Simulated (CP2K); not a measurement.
# Energy of BeNi along an even scaling of the cell

System: BeNi (2 atoms in the cell).
Method: Kohn-Sham DFT of a periodic cell, LDA, GTH-PADE with UZH-TZVP basis (short-range sets on d metals), spin-polarised (CP2K 2026.2).

The 6 runs differ only in the geometry, by an even scaling of the cell at fixed fractional positions. The structure derives from a Materials Project entry.

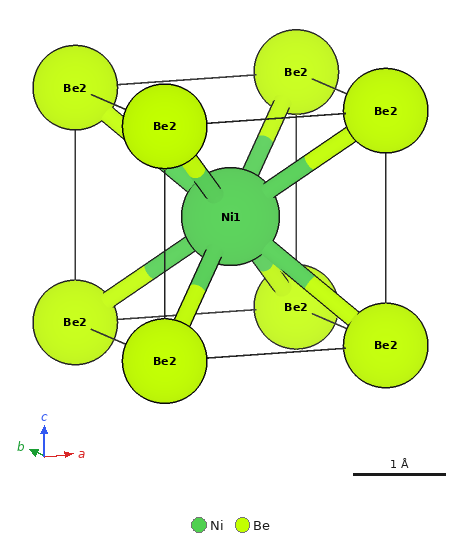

Figure 1. The structure of run 4 (ball-and-stick view of the cell of the calculation, seen slightly off an axis; atoms are numbered from 1 in the order of the input).

### Input of run 4
```
&GLOBAL
  PROJECT beni_eos
  RUN_TYPE ENERGY_FORCE
  PRINT_LEVEL LOW
&END GLOBAL
&FORCE_EVAL
  METHOD QS
  STRESS_TENSOR ANALYTICAL
  &DFT
    BASIS_SET_FILE_NAME BASIS_MOLOPT_UCL
    BASIS_SET_FILE_NAME BASIS_MOLOPT_UZH
    POTENTIAL_FILE_NAME GTH_POTENTIALS
    UKS T
    MULTIPLICITY 3
    WFN_RESTART_FILE_NAME previous-RESTART.kp
    &MGRID
      CUTOFF 850
      REL_CUTOFF 60
      NGRIDS 4
    &END MGRID
    &QS
      METHOD GPW
      EPS_DEFAULT 1.0E-9
    &END QS
    &KPOINTS
      SCHEME MONKHORST-PACK 10 10 10
      GAMMA_CENTERED T
      SYMMETRY T
      SYMMETRY_BACKEND SPGLIB
    &END KPOINTS
    &SCF
      SCF_GUESS RESTART
      EPS_SCF 1.0E-6
      MAX_SCF 150
      ADDED_MOS 13 15
      CHOLESKY OFF
      EPS_EIGVAL 1.0E-7
      &DIAGONALIZATION ON
        ALGORITHM STANDARD
      &END DIAGONALIZATION
      &MIXING ON
        METHOD PULAY_MIXING
        ALPHA 0.4
        BETA 1.5
        NBUFFER 6
      &END MIXING
      &SMEAR ON
        METHOD FERMI_DIRAC
        ELECTRONIC_TEMPERATURE 580.23
      &END SMEAR
    &END SCF
    &XC
      &XC_FUNCTIONAL
        &LDA_X
        &END LDA_X
        &LDA_C_PW
        &END LDA_C_PW
      &END XC_FUNCTIONAL
    &END XC
    &PRINT
      &KPOINTS ON
      &END KPOINTS
      &MULLIKEN ON
      &END MULLIKEN
      &MO ON
        ENERGIES T
        OCCUPATION_NUMBERS T
        &EACH
          QS_SCF 0
        &END EACH
        ADD_LAST NUMERIC
      &END MO
    &END PRINT
  &END DFT
  &SUBSYS
    &CELL
      ABC 2.6041325369 2.6041325369 2.6041325369
      ALPHA_BETA_GAMMA 90.0000000000 90.0000000000 90.0000000000
      PERIODIC XYZ
    &END CELL
    &COORD
      SCALED
      Ni  0.5000000000 0.5000000000 0.5000000000
      Be  0.0000000000 0.0000000000 0.0000000000
    &END COORD
    &KIND Ni
      BASIS_SET TZVP-MOLOPT-SR-GTH-q18
      POTENTIAL GTH-PADE-q18
      MAGNETIZATION 1.0
    &END KIND
    &KIND Be
      BASIS_SET TZVP-MOLOPT-PBE-GTH-q4
      POTENTIAL GTH-PADE-q4
    &END KIND
    &PRINT
      &ATOMIC_COORDINATES ON
      &END ATOMIC_COORDINATES
      &CELL ON
      &END CELL
    &END PRINT
  &END SUBSYS
  &PRINT
    &FORCES ON
    &END FORCES
    &STRESS_TENSOR ON
    &END STRESS_TENSOR
  &END PRINT
&END FORCE_EVAL
```

Command:
```bash
OMP_NUM_THREADS=1 cp2k.psmp -i beni_eos.inp -o beni_eos.out
```

Run 2 differs from it as follows:
```diff
-      ABC 2.6041325369 2.6041325369 2.6041325369
+      ABC 2.5520358501 2.5520358501 2.5520358501
```

### Results, with one run withheld

```tsv
run	volume per atom (Å³)	free energy per atom, from the lowest run given (meV)	pressure (GPa)
1	8.137	2.87	6.14
2	8.311	?	?
3	8.484	0.00	−3.14
4	8.830	15.17	−10.62
5	9.003	28.39	−13.80
6	9.176	44.82	−16.65
```

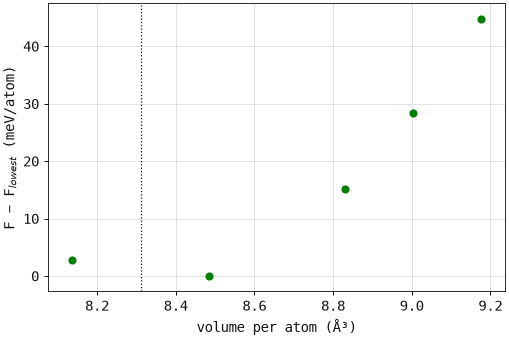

Figure 2. Free energy per atom of the runs given; the dotted line marks run 2.

Estimate the energy of run 2 from the others.

A cubic polynomial in V^(−2/3) (the Birch–Murnaghan form), fitted to the 5 runs given, misses them by at most 0.01 meV per atom. With x = V^(−2/3) − 0.23618 Å⁻², it reads F = 8.2305 − 2854.9 x + 2.1361e+05 x² + 1.397e+05 x³ (meV per atom). At run 2 it gives −1.09 meV per atom, and the run itself gives −1.07. The slope of the fit gives a pressure −dF/dV of 1.23 GPa there, and the run prints 1.25 GPa. The fit has its minimum at 8.357 Å³ per atom, where V d²F/dV² gives 217 GPa: the bulk modulus at this level, since symmetry fixes the shape and the positions.

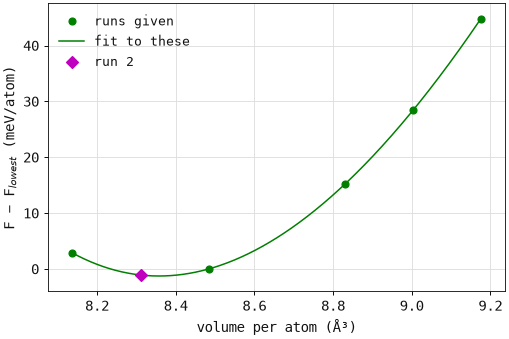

Figure 3. The fit and the withheld run.

### Some lines of the output (run 2)
```
[...]
 CELL| Volume [angstrom^3]:                                            16.621121
 CELL_REF| Volume [angstrom^3]:                                        16.621121
                        Smear method:                                FERMI_DIRAC
  Step     Update method      Time    Convergence         Total energy    Change
  Fermi energy:                                                 0.44032961052455
  Total energy:                                              -183.78678430580450
  Total energy (extrapolated to T->0):                       -183.78663169753580
 MO| E(Fermi):            0.440330 a.u.         11.981978 eV
 MO| Band gap:            0.002689 a.u.          0.073162 eV
```

Time and hardware: 6 timed runs behind this (LDA single point; inputs of 2 atoms) took 45 to 72 s of wall time each (median 60 s), on one thread of Intel Xeon Platinum 8559C (Emerald Rapids). The hosts were shared, so the times are rough.
